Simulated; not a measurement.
Run report: AlGaP2, single-point calculation

The run: single-point calculation of AlGaP2 (R3m, 4 atoms in the cell). Method and program: DFT PBEsol, scalar-relativistic, plane waves, PAW, no spin polarisation.

The structure was made by swapping elements on the sites of another compound; it need not be a known phase. It belongs to a series of runs on one base structure; here: band edges sought over the zone. Figures and captions count atoms from 1; the log counts them from 0 in places.

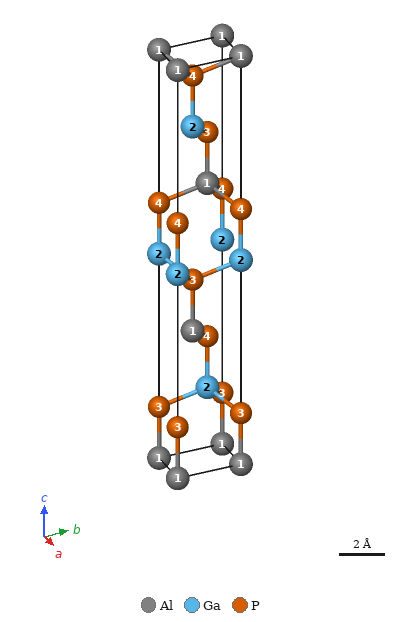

Figure 1. The input geometry (ball-and-stick view of the cell 3 times as large as that of the calculation, set on its symmetry axes, seen slightly off an axis; atoms are numbered from 1 in the order of the input).

The input
```yaml
crystal:
  lattice:
    - [1.9288343702, 1.1136130428, 6.2999000287]
    - [-1.9288343702, 1.1136130428, 6.2999000287]
    - [0.0, -2.2272260857, 6.2999000287]
  atoms:
    - { symbol: Al, position: [0.9998695865, 0.9998695865, 0.9998695865] }
    - { symbol: Ga, position: [0.5000651779, 0.5000651779, 0.5000651779] }
    - { symbol: P, position: [0.125101655, 0.125101655, 0.125101655] }
    - { symbol: P, position: [0.6249645805, 0.6249645805, 0.6249645805] }
basis:
  ecutwfc: 420
kpoints:
  mp_grid: { grid: [12, 12, 12] }
  band_path: { path: [VBM, CBM], npoints: 2 }
hamiltonian:
  xc: pbesol
scf:
  occupations: { method: gaussian, width: 0.02 }
output:
  forces: true
  stress: true
  eigenvalues: true
checkpoint:
  read: start.run
  write: ck
  compress: false
  write_wavefunctions: false
  write_every: 100000
```

Machine: 1 thread of Intel Xeon (Sapphire Rapids), 32 GiB of memory available, shared host.

Launched with:
```bash
dft run input.yaml --threads 1 --pin off --max-ram 2560MiB --backend cpu --events-out ev --progress --plain --runs-dir out
```

The program's output
```
basis.fft_grid_basis auto: the FFT boxes are laid along the combinations [[1, 0, -1], [0, 1, -1], [0, 0, 1]] of the cell's own vectors, 3.858, 3.858 and 6.682 Å long. The dense box has 27×27×45 points. Along the cell's own vectors, as sized, it would have 45×45×45, 2.78 times as many. Of the 6 symmetry operations that the crystal satisfies within crystal.symmetry.tolerance (time reversal apart; of a slab, those that keep its plane) the dense box along the cell's own vectors carries 6, and the one as laid loses 4 of those. basis.fft_grid_basis: typed keeps the cell's own vectors: state it where this run's energies or levels are differenced outside the engine with another run's, or held beside a run that keeps those vectors.
Engine: dft, x86_64-unknown-linux-gnu
Pseudopotentials: kind: paw
Pseudopotential: Al, paw, valence charge 3, recommended cutoff 420 eV (normal), Al.paw
Pseudopotential: Ga, paw, valence charge 13, recommended cutoff 420 eV (normal), Ga.paw
Pseudopotential: P, paw, valence charge 5, recommended cutoff 420 eV (normal), P.paw
Functional definition: PBEsol
  exchange = pbesol_x
  correlation = pbesol_c
Crystal: 4 atoms, lattice volume = 81.192 Å³
Basis set: ecut = 420 eV, 1617 PW (Γ), FFT grids on a1−a3, a2−a3, a3, exchange–correlation on 54×54×90 points (8 copies of the dense FFT grid, shifted against one another)
Bands: 17, of which v1, the nominal top of the filled ones, is band 13 counted from 1 (12 counted from 0)
Symmetry: 6 space group operations
Space group: R3m (ITA 160), of the structure as read, at distance tolerance 4.3e-5 Å
k-points: 189 of 1728 (time reversal used)
Non-local potential: Al, projectors of the file, l = 0: 2, l = 1: 2, l = 2: 1
Non-local potential: Ga, projectors of the file, l = 0: 2, l = 1: 2, l = 2: 3, l = 3: 1
Non-local potential: P, projectors of the file, l = 0: 2, l = 1: 2, l = 2: 2
PAW form: soft (Blöchl's): semilocal exchange-correlation on the pseudo side does not see the compensation charge
PAW frozen core: Al, regenerated for the run's functional, and the local potential with it (the file was generated under x = pbe(κ = 0.804, μ = 0.2195149727645171), c = pbe(β = 0.06672455060314922))
PAW frozen core: Ga, regenerated for the run's functional, and the local potential with it (the file was generated under x = pbe(κ = 0.804, μ = 0.2195149727645171), c = pbe(β = 0.06672455060314922))
PAW frozen core: P, regenerated for the run's functional, and the local potential with it (the file was generated under x = pbe(κ = 0.804, μ = 0.2195149727645171), c = pbe(β = 0.06672455060314922))
PAW one-centre angular grid: Al, 110 points (default); XC on 64 Gauss nodes
PAW one-centre angular grid: Ga, 590 points (default); XC on 64 Gauss nodes
PAW one-centre angular grid: P, 110 points (default); XC on 64 Gauss nodes
Initial density: read from a saved state, or passed on in memory by an earlier SCF of this step, an earlier step, the calling program or the single point that the run made first
Initial wavefunctions: pseudopotential atomic-orbital guess
Functional: x = pbesol(κ = 0.804, μ = 0.12345679012345678), c = pbesol(β = 0.046)
iter 1 solved again at ethr=4.57e-7 eV; its pass at ethr=3.10e-3 eV (dr2=1.19e-4 eV) is discarded
SCF iter   1: F=—  HF=-5749.780251 eV  |F-HF|=—  |Δ(HF+E_count)|=         —  Δρ=1.38e-6  dr2=1.00e-9  ethr=4.57e-7  ⟨swp⟩=3.1  Hψ=29091  notcnv=0
eigensolver tolerance schedule: the retry pair's looser diagonalisation over-reported the residual by 118513.00 of it (diagonalisation noise at an unbounded share of the residual, at the tolerance the schedule requests for it); recorded, not acted on — ethr = c·dr2/N_el stays at c = 1.0e-1
preconditioner: auto → none  [insulator: Δε(μ)=1.452 eV  Ē_g=12.204 eV  σ=0.020 eV  W_gap=1.00  n_scr=16 (ndim 8)  ℏωp=21.0 eV  f_vac=0.000  D(μ)=0.00/eV (n_scr^D=0)  ε∞_Penn≈4.0]
SCF iter   2: F=—  HF=-5749.780251 eV  |F-HF|=—  |Δ(HF+E_count)|=   2.55e-7  Δρ=1.30e-6  dr2=1.18e-9  ethr=3.86e-12  ⟨swp⟩=8.6  Hψ=18139  notcnv=0
SCF iter   3: F=-5749.780251 eV  HF=-5749.780251 eV  |F-HF|=3.09e-10  |Δ(HF+E_count)|=  7.31e-10  Δρ=5.37e-7  dr2=1.99e-10  ethr=3.86e-12  ⟨swp⟩=1.8  Hψ=9665  notcnv=0
SCF 1 converged in 3 iterations: F = -5749.780251 eV  dr2 = 1.99e-10
  greatest PAW one-centre occupation: 0.994 electrons in one spin orbital (limit 2), on the Ga atom at site 1 (counted from 0), in its partial waves of l = 2
NSCF: frozen V_eff on 32 k-points
NSCF: frozen V_eff on 32 k-points
NSCF: frozen V_eff on 32 k-points
NSCF: frozen V_eff on 32 k-points
NSCF: frozen V_eff on 32 k-points
NSCF: frozen V_eff on 2 k-points
NSCF: frozen V_eff on 8 k-points
NSCF: frozen V_eff on 25 k-points
NSCF: frozen V_eff on 20 k-points
NSCF: frozen V_eff on 9 k-points
NSCF: frozen V_eff on 12 k-points
NSCF: frozen V_eff on 10 k-points
NSCF: frozen V_eff on 4 k-points
NSCF: frozen V_eff on 4 k-points
NSCF: frozen V_eff on 10 k-points
NSCF: frozen V_eff on 10 k-points
NSCF: frozen V_eff on 4 k-points
NSCF: frozen V_eff on 3 k-points
SCF converged after 3 iterations
Free energy (F): -5749.780251 eV
Harris-Foulkes:  -5749.780251 eV  (|F-HF|=3.09e-10)
Internal energy: -5749.780251 eV  (E = F + TS)
E sigma→0 (E₀):  -5749.780251 eV
Fermi energy:    6.721375 eV
--- Per-component energies (eV) ---
  E_band       = -64.140166
  E_kinetic    = 279.741148
  E_local      = -2652.995139  (includes V_loc(G=0)·N_el)
  E_nonlocal   = 505.139270
  E_hartree    = 1221.770308
  E_xc         = -230.157419
  E_vxc        = -208.953806  (∫ρ·V_xc dr)
  E_paw        = -3512.910258  (= ΣΔE_a)
  E_vpaw       = -430.611695  (= ΣTr[D̂ρ^β])
  E_aug_tail   = -0.000106  (compensation charges beyond the density's cutoff)
  E_ewald      = -1361.342363
  E_core_change = 0.974309  (= ΣΔE_core)
  E_smearing   = -0.000000  (= −TS)
  E_closure    = -0.000000  (closes the sum)
  Σ components = -5749.780251   (vs F -5749.780251, Δ=0.00e0)
--- Forces (eV/Å), atoms counted from 1 ---
  atom   1  Al     0.00000000    -0.00000000     0.00107892
  atom   2  Ga     0.00000000     0.00000000    -0.00115432
  atom   3  P     -0.00000000    -0.00000000     0.00071886
  atom   4  P     -0.00000000     0.00000000    -0.00064659
  max |Σ_I F_I| component: 3.13e-6 eV/Å
--- Stress (GPa, compression-positive) ---
        0.004783       0.000000       0.000000
        0.000000       0.004783       0.000000
        0.000000       0.000000       0.002484
  P = ⅓ Tr σ = 0.0040 GPa (0.040 kbar)
--- Band table (eV; the first three rows and the last of 189) ---
  k-point 0: bands = ["-8.3986", "-8.3425", "-8.3425", "-8.2581", "-8.2581", "-6.0565", "-4.1198", "-0.1462", "5.0259", "5.0259", "5.9746", "5.9957", "5.9957", "7.7896", "8.8438", "10.1403", "10.1403"]
  k-point 1: bands = ["-8.3983", "-8.3447", "-8.3399", "-8.2595", "-8.2578", "-5.9785", "-4.0692", "-0.0829", "4.4892", "4.9347", "5.3485", "5.8261", "5.8708", "8.3402", "9.2519", "10.0136", "10.3899"]
  k-point 2: bands = ["-8.3993", "-8.3487", "-8.3332", "-8.2632", "-8.2567", "-5.7486", "-3.9263", "0.0881", "3.4624", "4.2125", "4.7129", "5.4329", "5.5500", "8.8730", "9.5551", "9.9140", "10.7751"]
  k-point 188: bands = ["-8.3999", "-8.3425", "-8.3425", "-8.2580", "-8.2580", "-5.5317", "-5.0900", "2.1407", "2.7326", "5.2854", "5.2854", "5.5731", "5.5731", "8.2871", "8.9903", "10.8014", "10.8014"]
```

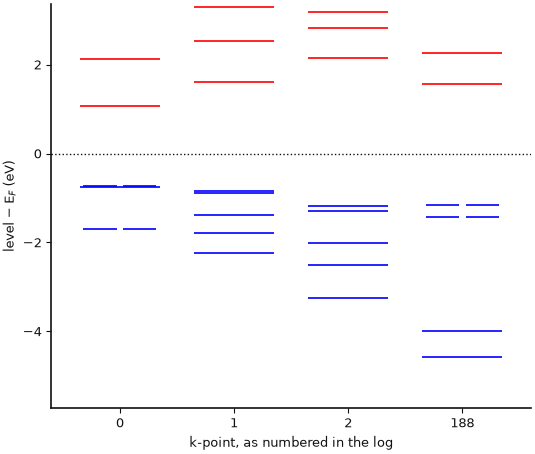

Figure 2. Kohn–Sham levels near the Fermi level (dotted) at the few k-points that the log prints; levels within 0.02 eV of each other stand side by side. Among these points the highest filled and lowest empty levels are 1.79 eV apart; the gap on the full mesh, 1.45 eV, has an edge at a point that isn't printed.

Results in brief

- outcome: converged
- space group (tolerance 0.01 Å): R3m (160)
- electrons treated: 26
- free energy: −5749.7803 eV
- Fermi energy: 6.721 eV
- gap on the k-point mesh: 1.45 eV
- gap on the band path: 1.45 eV
- pressure: 0.00 GPa
- largest force (length of the vector): 0.001 eV/Å
- wall time: 33 s
- peak memory: 0.61 GiB
